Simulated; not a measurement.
**Geometry relaxation of CH₃F₂Si (charge +1) (part 1 of 2)**

System: CH₃F₂Si, charge +1.
Method: RKS PBE-D4/def2-SVP.

Figures and captions count atoms from 1; the log counts them from 0 in places.

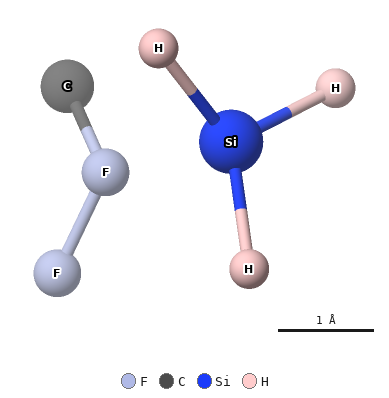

Fig. 1: The input geometry (ball-and-stick view, seen at a tilt). Bond lengths as drawn: C–F 1.25 Å, F–F 1.20 Å and H–Si 1.47 to 1.48 Å.

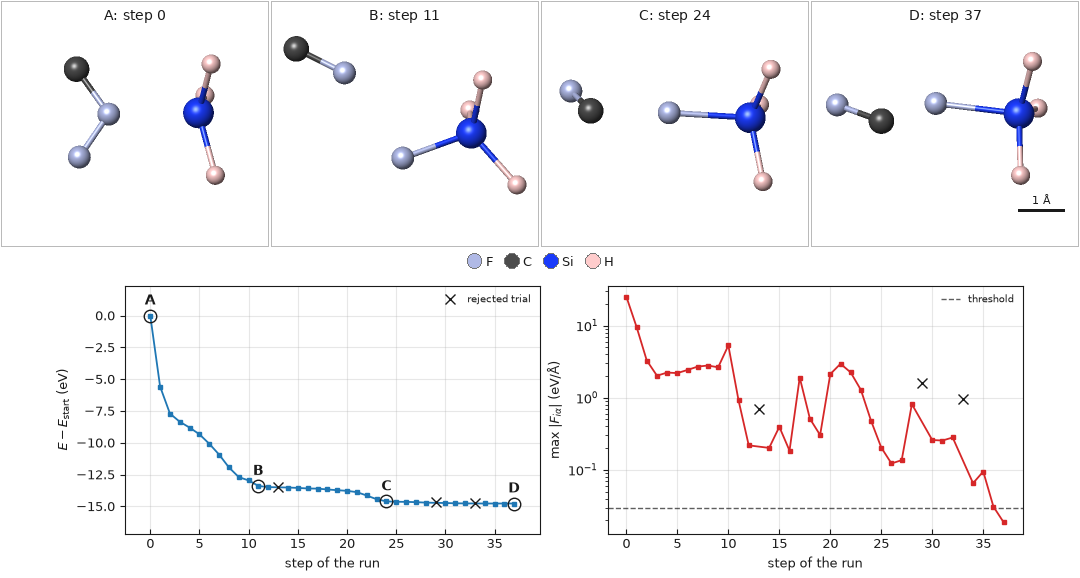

Fig. 2: Frames of the relaxation (ball-and-stick view, seen at a tilt) above the curves, on which the letters mark them (the first geometry is step 0 here and step 1 in the log).

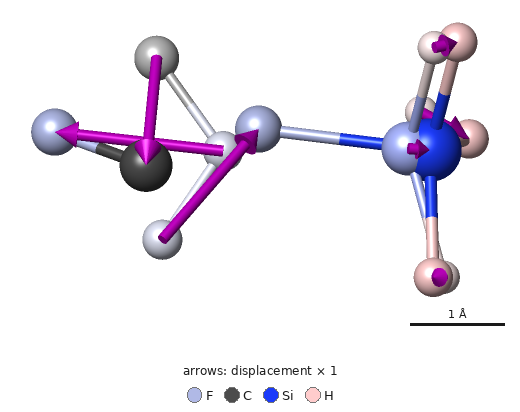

Fig. 3: Start (faint) and end (solid) with the displacements as pink arrows, at true length (ball-and-stick view, seen at a tilt). The two geometries are laid on each other by the best rigid fit. After 37 geometry steps the energy has fallen by 14.777 eV. The largest force component goes from 25 to 0.019 eV/Å. The line search rejected the trial steps at points 13, 29, 33 (counted from 0) and went back. F1 moves most after the best rigid fit: 1.81 Å. Largest moves by element: F 1.81 Å, C 1.46 Å, H 0.58 Å, Si 0.24 Å. Among the contacts that change: F1–F3 1.200 → 2.209 Å, F3–Si4 2.838 → 1.857 Å, F1–C2 1.250 → 1.222 Å, Si4–H5 1.470 → 1.489 Å. New bonds form: F3–Si4 (2.84 → 1.86 Å). Bonds break: F1–F3 (1.20 → 2.21 Å). Among the angles that change: H6–Si4–H7 115.3° → 117.4°. (Atoms are counted from 1 in the order of the input.)

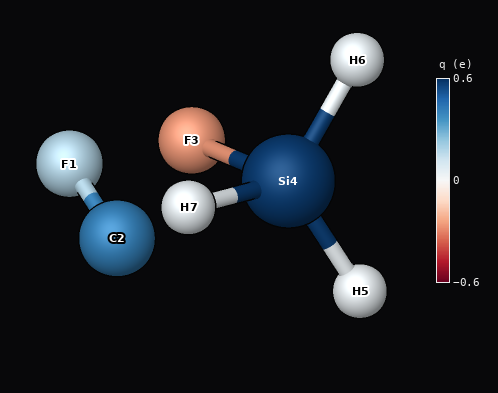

Fig. 4: Mulliken charges, as the colour of each atom (ball-and-stick view, seen at a tilt; atoms are numbered from 1 in the order of the input). By element: F −0.26 to +0.17, C +0.40, Si +0.57 and H +0.04 e.

The input that produced these results follows, with the program's output.

Input:
```yaml
crystal:
  periodic: [false, false, false]
  atoms:
    - {symbol: F, position_ang: [0.218307, -0.925110, 0.435997]}
    - {symbol: C, position_ang: [1.224080, -1.091581, 1.159430]}
    - {symbol: F, position_ang: [-0.430398, -1.926280, 0.306229]}
    - {symbol: Si, position_ang: [-0.219763, 0.814910, -0.396478]}
    - {symbol: H, position_ang: [-1.485935, 0.534814, -1.089577]}
    - {symbol: H, position_ang: [-0.270640, 1.654686, 0.816971]}
    - {symbol: H, position_ang: [0.990903, 0.979530, -1.227251]}
basis:
  gaussian: {orbitals: def2-SVP}
total_charge: 1
hamiltonian: {xc: pbe, dispersion: d4}
relax: {f_tol: 0.03, max_steps: 250}
```

Launch command:
```bash
dft run in.yaml --threads 2 --pin off --events-out ev --progress --plain --max-ram 4352MiB
```

Output:
```
Functional definition: PBE
  name "PBE"
  cite "Perdew, Burke & Ernzerhof, Phys. Rev. Lett. 77, 3865 (1996) doi:10.1103/PhysRevLett.77.3865"
  parent pbe
  parameter kappa = 0.804
  parameter beta = 0.06672455060314922
  exchange = pbe_x(kappa = kappa, mu = beta*pi^2/3)
  correlation = pbe_c(beta = beta)
824 factors; their error is unknown
mean field evaluation 1: about -14346.7250 eV, gradient 6.2e1 eV
mean field evaluation 2: about -14142.5240 eV, gradient 2.4e2 eV
mean field evaluation 4: about -14349.9445 eV, gradient 3.4e1 eV
mean field evaluation 8: about -14352.9362 eV, gradient 3.0e-1 eV
mean field evaluation 16: about -14352.8761 eV, gradient 2.1e-3 eV
mean field -14352.87607574 eV, -527.4584670547 hartree, gradient 5.9e-6 eV, S^2 0.000000; 2 other end points of the search recorded, 0 dependent functions left out
the calculation of the forces begins
reference -14352.87610363 eV, -527.4584680796 hartree; 20, 20 occupied and 55, 55 virtual orbitals, 824 factors
relax step   1: F+E_penalty+E_count = -14352.96708687 eV  Δ(F+E_penalty+E_count) = +0.000e0 eV  max|allowed force component| = 2.507e1 eV/Å  Δτ_max = 0.0000 Å  (62 SCF iters, accepted)
these checks for a lower state are left out or cut short: starts, cluster_reference, orbital_swaps, neighbouring_geometries, increment
824 factors; their error is unknown
mean field evaluation 32: about -14358.5045 eV, gradient 1.5e0 eV
mean field -14358.45760501 eV, -527.6635844722 hartree, gradient 1.1e-5 eV, S^2 0.000000; 0 other end points of the search recorded, 0 dependent functions left out
[... from here on the field's lines of each further geometry are left out, up to the last ...]
relax step   2: F+E_penalty+E_count = -14358.54715571 eV  Δ(F+E_penalty+E_count) = -5.580e0 eV  max|allowed force component| = 9.556e0 eV/Å  Δτ_max = 0.1948 Å  (35 SCF iters, accepted)
relax step   3: F+E_penalty+E_count = -14360.67306532 eV  Δ(F+E_penalty+E_count) = -2.126e0 eV  max|allowed force component| = 3.276e0 eV/Å  Δτ_max = 0.1975 Å  (42 SCF iters, accepted)
relax step   4: F+E_penalty+E_count = -14361.31618810 eV  Δ(F+E_penalty+E_count) = -6.431e-1 eV  max|allowed force component| = 2.019e0 eV/Å  Δτ_max = 0.1947 Å  (42 SCF iters, accepted)
relax step   5: F+E_penalty+E_count = -14361.77611140 eV  Δ(F+E_penalty+E_count) = -4.599e-1 eV  max|allowed force component| = 2.231e0 eV/Å  Δτ_max = 0.2000 Å  (43 SCF iters, accepted)
relax step   6: F+E_penalty+E_count = -14362.30283859 eV  Δ(F+E_penalty+E_count) = -5.267e-1 eV  max|allowed force component| = 2.192e0 eV/Å  Δτ_max = 0.1951 Å  (44 SCF iters, accepted)
relax step   7: F+E_penalty+E_count = -14363.04817618 eV  Δ(F+E_penalty+E_count) = -7.453e-1 eV  max|allowed force component| = 2.428e0 eV/Å  Δτ_max = 0.1949 Å  (43 SCF iters, accepted)
relax step   8: F+E_penalty+E_count = -14363.89854298 eV  Δ(F+E_penalty+E_count) = -8.504e-1 eV  max|allowed force component| = 2.700e0 eV/Å  Δτ_max = 0.1993 Å  (43 SCF iters, accepted)
relax step   9: F+E_penalty+E_count = -14364.91031369 eV  Δ(F+E_penalty+E_count) = -1.012e0 eV  max|allowed force component| = 2.792e0 eV/Å  Δτ_max = 0.1944 Å  (44 SCF iters, accepted)
relax step  10: F+E_penalty+E_count = -14365.66928416 eV  Δ(F+E_penalty+E_count) = -7.590e-1 eV  max|allowed force component| = 2.640e0 eV/Å  Δτ_max = 0.1975 Å  (40 SCF iters, accepted)
relax step  11: F+E_penalty+E_count = -14365.92900946 eV  Δ(F+E_penalty+E_count) = -2.597e-1 eV  max|allowed force component| = 5.305e0 eV/Å  Δτ_max = 0.1931 Å  (56 SCF iters, accepted)
relax step  12: F+E_penalty+E_count = -14366.36588221 eV  Δ(F+E_penalty+E_count) = -4.369e-1 eV  max|allowed force component| = 9.185e-1 eV/Å  Δτ_max = 0.2000 Å  (56 SCF iters, accepted)
relax step  13: F+E_penalty+E_count = -14366.45345685 eV  Δ(F+E_penalty+E_count) = -8.757e-2 eV  max|allowed force component| = 2.184e-1 eV/Å  Δτ_max = 0.2000 Å  (63 SCF iters, accepted)
relax step  14: F+E_penalty+E_count = -14366.44543758 eV  Δ(F+E_penalty+E_count) = +8.019e-3 eV  max|allowed force component| = 7.021e-1 eV/Å  Δτ_max = 0.1955 Å  (49 SCF iters, rejected (line search))
relax step  15: F+E_penalty+E_count = -14366.48704918 eV  Δ(F+E_penalty+E_count) = -3.359e-2 eV  max|allowed force component| = 2.013e-1 eV/Å  Δτ_max = 0.0951 Å  (50 SCF iters, accepted)
relax step  16: F+E_penalty+E_count = -14366.51737512 eV  Δ(F+E_penalty+E_count) = -3.033e-2 eV  max|allowed force component| = 3.943e-1 eV/Å  Δτ_max = 0.0993 Å  (56 SCF iters, accepted)
relax step  17: F+E_penalty+E_count = -14366.56146274 eV  Δ(F+E_penalty+E_count) = -4.409e-2 eV  max|allowed force component| = 1.845e-1 eV/Å  Δτ_max = 0.1500 Å  (51 SCF iters, accepted)
relax step  18: F+E_penalty+E_count = -14366.57356633 eV  Δ(F+E_penalty+E_count) = -1.210e-2 eV  max|allowed force component| = 1.902e0 eV/Å  Δτ_max = 0.1948 Å  (62 SCF iters, accepted)
relax step  19: F+E_penalty+E_count = -14366.63959931 eV  Δ(F+E_penalty+E_count) = -6.603e-2 eV  max|allowed force component| = 5.104e-1 eV/Å  Δτ_max = 0.2000 Å  (55 SCF iters, accepted)
relax step  20: F+E_penalty+E_count = -14366.69625122 eV  Δ(F+E_penalty+E_count) = -5.665e-2 eV  max|allowed force component| = 3.035e-1 eV/Å  Δτ_max = 0.1969 Å  (49 SCF iters, accepted)
relax step  21: F+E_penalty+E_count = -14366.74788515 eV  Δ(F+E_penalty+E_count) = -5.163e-2 eV  max|allowed force component| = 2.125e0 eV/Å  Δτ_max = 0.1949 Å  (48 SCF iters, accepted)
relax step  22: F+E_penalty+E_count = -14366.85008512 eV  Δ(F+E_penalty+E_count) = -1.022e-1 eV  max|allowed force component| = 2.951e0 eV/Å  Δτ_max = 0.1949 Å  (49 SCF iters, accepted)
relax step  23: F+E_penalty+E_count = -14367.11357915 eV  Δ(F+E_penalty+E_count) = -2.635e-1 eV  max|allowed force component| = 2.240e0 eV/Å  Δτ_max = 0.1949 Å  (42 SCF iters, accepted)
relax step  24: F+E_penalty+E_count = -14367.40612111 eV  Δ(F+E_penalty+E_count) = -2.925e-1 eV  max|allowed force component| = 1.282e0 eV/Å  Δτ_max = 0.1949 Å  (35 SCF iters, accepted)
relax step  25: F+E_penalty+E_count = -14367.57706936 eV  Δ(F+E_penalty+E_count) = -1.709e-1 eV  max|allowed force component| = 4.764e-1 eV/Å  Δτ_max = 0.1970 Å  (34 SCF iters, accepted)
relax step  26: F+E_penalty+E_count = -14367.60651378 eV  Δ(F+E_penalty+E_count) = -2.944e-2 eV  max|allowed force component| = 2.034e-1 eV/Å  Δτ_max = 0.0478 Å  (29 SCF iters, accepted)
relax step  27: F+E_penalty+E_count = -14367.61472403 eV  Δ(F+E_penalty+E_count) = -8.210e-3 eV  max|allowed force component| = 1.224e-1 eV/Å  Δτ_max = 0.0538 Å  (28 SCF iters, accepted)
relax step  28: F+E_penalty+E_count = -14367.63667029 eV  Δ(F+E_penalty+E_count) = -2.195e-2 eV  max|allowed force component| = 1.361e-1 eV/Å  Δτ_max = 0.0941 Å  (28 SCF iters, accepted)
relax step  29: F+E_penalty+E_count = -14367.67435289 eV  Δ(F+E_penalty+E_count) = -3.768e-2 eV  max|allowed force component| = 8.135e-1 eV/Å  Δτ_max = 0.1956 Å  (33 SCF iters, accepted)
relax step  30: F+E_penalty+E_count = -14367.66396295 eV  Δ(F+E_penalty+E_count) = +1.039e-2 eV  max|allowed force component| = 1.599e0 eV/Å  Δτ_max = 0.1886 Å  (35 SCF iters, rejected (line search))
relax step  31: F+E_penalty+E_count = -14367.70547203 eV  Δ(F+E_penalty+E_count) = -3.112e-2 eV  max|allowed force component| = 2.589e-1 eV/Å  Δτ_max = 0.0904 Å  (28 SCF iters, accepted)
relax step  32: F+E_penalty+E_count = -14367.72721211 eV  Δ(F+E_penalty+E_count) = -2.174e-2 eV  max|allowed force component| = 2.547e-1 eV/Å  Δτ_max = 0.0974 Å  (29 SCF iters, accepted)
relax step  33: F+E_penalty+E_count = -14367.73747729 eV  Δ(F+E_penalty+E_count) = -1.027e-2 eV  max|allowed force component| = 2.807e-1 eV/Å  Δτ_max = 0.1372 Å  (34 SCF iters, accepted)
relax step  34: F+E_penalty+E_count = -14367.73095001 eV  Δ(F+E_penalty+E_count) = +6.527e-3 eV  max|allowed force component| = 9.621e-1 eV/Å  Δτ_max = 0.1169 Å  (34 SCF iters, rejected (line search))
relax step  35: F+E_penalty+E_count = -14367.74318153 eV  Δ(F+E_penalty+E_count) = -5.704e-3 eV  max|allowed force component| = 6.526e-2 eV/Å  Δτ_max = 0.0572 Å  (28 SCF iters, accepted)
relax step  36: F+E_penalty+E_count = -14367.74358697 eV  Δ(F+E_penalty+E_count) = -4.054e-4 eV  max|allowed force component| = 9.470e-2 eV/Å  Δτ_max = 0.0385 Å  (29 SCF iters, accepted)
relax step  37: F+E_penalty+E_count = -14367.74378398 eV  Δ(F+E_penalty+E_count) = -1.970e-4 eV  max|allowed force component| = 3.086e-2 eV/Å  Δτ_max = 0.0119 Å  (28 SCF iters, accepted)
the calculation of the forces begins
reference -14367.66472380 eV, -528.0019398466 hartree; 20, 20 occupied and 55, 55 virtual orbitals, 824 factors
relax step  38: F+E_penalty+E_count = -14367.74400509 eV  Δ(F+E_penalty+E_count) = -2.211e-4 eV  max|allowed force component| = 1.872e-2 eV/Å  Δτ_max = 0.0395 Å  (28 SCF iters, accepted)
824 factors; their error is unknown
mean field evaluation 384: about -14367.6647 eV, gradient 1.5e-3 eV
mean field -14367.66469598 eV, -528.0019388245 hartree, gradient 1.2e-5 eV, S^2 0.000000; 1 other end points of the search recorded, 0 dependent functions left out
the calculation of the forces begins
reference -14367.66472380 eV, -528.0019398466 hartree; 20, 20 occupied and 55, 55 virtual orbitals, 824 factors
Total energy: -14367.74403290 eV, -528.0048544024 hartree
Atom 0 at     1.527348    -1.539804     1.841530 Å, force    -0.004756     0.011957    -0.004454 eV/Å
Atom 1 at     0.887358    -1.598352     0.802060 Å, force     0.000357    -0.018720    -0.000437 eV/Å
Atom 2 at     0.422732    -0.028854     0.667664 Å, force     0.011893    -0.000275     0.012935 eV/Å
Atom 3 at    -0.597441     0.722144    -0.689806 Å, force    -0.009198     0.007596    -0.012898 eV/Å
Atom 4 at    -1.645239    -0.320488    -0.864991 Å, force     0.001911     0.000212     0.001901 eV/Å
Atom 5 at    -0.988108     1.969831     0.018628 Å, force    -0.000606    -0.001399     0.000465 eV/Å
Atom 6 at     0.419904     0.836493    -1.769764 Å, force     0.000400     0.000630     0.002488 eV/Å
Dipole moment:    -0.095037     0.028229    -0.142500 e Å
```

Trajectory as extended XYZ (Å, eV, eV/Å), 38 frames, from step=1 to step=38:
```
7
Properties=species:S:1:pos:R:3:forces:R:3 step=1 energy=-14352.96709
F     0.2183   -0.9251    0.4360   12.4936  21.3355   1.8831
C     1.2241   -1.0916    1.1594    5.9973   1.8715   3.4345
F    -0.4304   -1.9263    0.3062  -18.5517 -25.0745  -4.7847
Si   -0.2198    0.8149   -0.3965    0.3223   2.8001  -0.7018
H    -1.4859    0.5348   -1.0896   -0.3443  -0.5628  -0.0243
H    -0.2706    1.6547    0.8170   -0.1099  -0.0965   0.3299
H     0.9909    0.9795   -1.2273    0.1929  -0.2731  -0.1366
7
Properties=species:S:1:pos:R:3:forces:R:3 step=2 energy=-14358.54716
F     0.2535   -0.8806    0.4460    6.8545   7.6341   2.2774
C     1.2948   -1.0422    1.1913    0.9305   0.8696   0.3557
F    -0.5534   -2.0727    0.2688   -7.5025  -9.5555  -2.1122
Si   -0.2117    0.8849   -0.4138   -0.5538   1.3517  -0.8268
H    -1.4875    0.5164   -1.0842    0.0044  -0.2473   0.0938
H    -0.2749    1.6607    0.8357    0.0011   0.0476   0.3204
H     1.0058    0.9744   -1.2385    0.2658  -0.1002  -0.1083
7
Properties=species:S:1:pos:R:3:forces:R:3 step=3 energy=-14360.67307
F     0.3692   -0.8179    0.5076    3.2755   0.9322   1.9212
C     1.3896   -1.0712    1.2643   -0.5247   0.4294  -0.4763
F    -0.7198   -2.1080    0.1683   -2.2762  -1.8552  -0.9691
Si   -0.2348    0.9470   -0.4518   -0.7717   0.3680  -0.6275
H    -1.5036    0.4427   -1.0696    0.1740   0.0221   0.1028
H    -0.2849    1.6696    0.8410    0.0175   0.0781   0.0970
H     1.0108    0.9787   -1.2545    0.1055   0.0253  -0.0481
7
Properties=species:S:1:pos:R:3:forces:R:3 step=4 energy=-14361.31619
F     0.5079   -0.7988    0.5983    2.0186  -0.9651   1.6521
C     1.5000   -1.1183    1.3530   -0.9027   0.3650  -0.7063
F    -0.8663   -2.0551    0.0515   -0.4126   0.4407  -0.4203
Si   -0.2746    0.9563   -0.4824   -0.7739   0.0760  -0.5307
H    -1.5311    0.3997   -1.0729    0.1270   0.1076   0.0419
H    -0.3023    1.6742    0.8254   -0.0129  -0.0197  -0.0445
H     0.9931    0.9830   -1.2678   -0.0434  -0.0045   0.0079
7
Properties=species:S:1:pos:R:3:forces:R:3 step=5 energy=-14361.77611
F     0.6297   -0.8032    0.6783    2.2305  -1.3353   1.8983
C     1.6099   -1.1318    1.4270   -1.2787   0.3297  -0.9445
F    -0.9386   -1.8962   -0.0459    0.1624   1.1747  -0.2537
Si   -0.3248    0.9132   -0.5005   -1.0190  -0.2974  -0.5926
H    -1.5901    0.4236   -1.1196    0.0561   0.2527  -0.0497
H    -0.3247    1.6131    0.8196   -0.0584  -0.0769  -0.0529
H     0.9651    0.9221   -1.2535   -0.0930  -0.0477  -0.0049
7
Properties=species:S:1:pos:R:3:forces:R:3 step=6 energy=-14362.30284
F     0.7504   -0.8192    0.7675    2.1924  -1.4720   1.9005
C     1.7074   -1.1889    1.5092   -1.5318   0.4306  -1.1365
F    -1.0032   -1.7377   -0.1396    0.7282   1.7429  -0.0432
Si   -0.3728    0.8827   -0.5235   -1.0181  -0.7949  -0.4487
H    -1.6325    0.4094   -1.1429   -0.1216   0.3748  -0.2013
H    -0.3531    1.5908    0.7984   -0.0862  -0.1730  -0.0928
H     0.9304    0.9039   -1.2637   -0.1628  -0.1083   0.0220
7
Properties=species:S:1:pos:R:3:forces:R:3 step=7 energy=-14363.04818
F     0.8030   -0.8788    0.8220    2.4278  -1.0854   1.9393
C     1.7518   -1.2317    1.5515   -1.5641   0.2959  -1.1163
F    -0.9438   -1.5527   -0.1565    0.7452   2.1781  -0.1658
Si   -0.4251    0.8305   -0.5430   -0.8066  -1.4286  -0.1169
H    -1.6833    0.4307   -1.1824   -0.3780   0.4892  -0.3991
H    -0.3720    1.5590    0.7749   -0.1692  -0.2695  -0.1378
H     0.8960    0.8839   -1.2612   -0.2552  -0.1798  -0.0034
7
Properties=species:S:1:pos:R:3:forces:R:3 step=8 energy=-14363.89854
F     0.9068   -0.8985    0.9017    2.2060  -1.1057   1.7842
C     1.8280   -1.3094    1.6245   -1.6830   0.4820  -1.2417
F    -0.9373   -1.3614   -0.2119    1.1882   2.7003  -0.0228
Si   -0.4776    0.7909   -0.5662   -0.6637  -2.3362   0.2315
H    -1.7362    0.4398   -1.2207   -0.5480   0.6713  -0.5579
H    -0.4094    1.5245    0.7518   -0.2055  -0.2589  -0.1627
H     0.8521    0.8552   -1.2740   -0.2940  -0.1528  -0.0306
7
Properties=species:S:1:pos:R:3:forces:R:3 step=9 energy=-14364.91031
F     0.9860   -0.9173    0.9657    1.3546  -0.7229   1.1071
C     1.8616   -1.3857    1.6675   -0.9558   0.2654  -0.6969
F    -0.9049   -1.1732   -0.2484    1.3886   2.7922   0.0868
Si   -0.5215    0.7245   -0.5755   -0.2844  -2.7712   0.5717
H    -1.7754    0.4675   -1.2560   -0.8663   0.8790  -0.8095
H    -0.4351    1.4924    0.7299   -0.2630  -0.2876  -0.2105
H     0.8158    0.8328   -1.2778   -0.3736  -0.1547  -0.0488
```

Run time: the run behind this (7 atoms in its input) took 41 s (wall time) on 2 threads of Arm Neoverse V2. The host was shared, and the program was a development build.
